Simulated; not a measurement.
# Te: the cost of one run

Method: DFT PBE, scalar-relativistic, plane waves, PAW.

## 1. Starting point

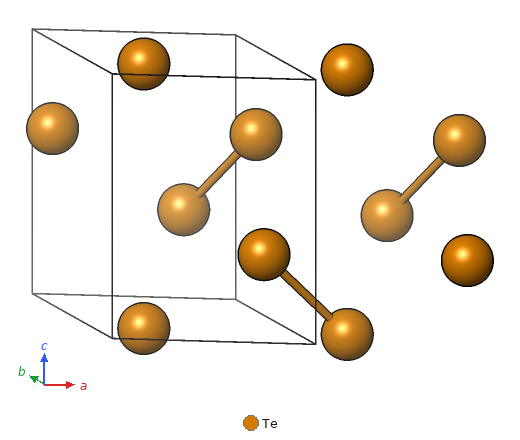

Start, viewed slightly off an axis; tellurium orange. 2×1×1 cells are drawn. Atoms on the faces are drawn again on the opposite ones.

Coordinates:

```
CELL_PARAMETERS angstrom
4.45800 0.00000 0.00000
-2.22900 3.86074 0.00000
0.00000 0.00000 5.92500
ATOMIC_POSITIONS crystal
Te 0.74500 0.00000 0.33333
Te 0.00000 0.74500 0.66667
Te 0.25500 0.25500 0.00000
```

This is candidate A: structure reported for this formula (P3_121, No. 152).

(A quick probe on a coarse mesh, which set the mesh and smearing, is not shown.)

## 3. A loose first relaxation (candidate A)

Contents of input.yaml:

```yaml
crystal:
  lattice:
    - [4.4579994587, 0.0, 0.0]
    - [-2.2289997294, 3.8607407813, 0.0]
    - [0.0, 0.0, 5.925]
  atoms:
    - { symbol: Te, position: [0.745, 0.0, 0.3333333333] }
    - { symbol: Te, position: [0.0, 0.745, 0.6666666667] }
    - { symbol: Te, position: [0.255, 0.255, 0.0] }
basis:
  ecutwfc: 420
kpoints:
  mp_grid: { grid: [6, 6, 4] }
hamiltonian:
  xc: pbe
scf:
  occupations: { method: gaussian, width: 0.1 }
  lower_state_search: "off"
output:
  forces: true
  stress: true
  eigenvalues: true
relax:
  adjacent_minimum: "off"
  f_tol: 0.04
  max_steps: 70
  cell: { stress_tol: 0.4 }
```

**Question.** How long does this run take on 1 thread of an Arm CPU, shared host, and how much memory does it need?

About 40 s, with a peak of 0.34 GiB.
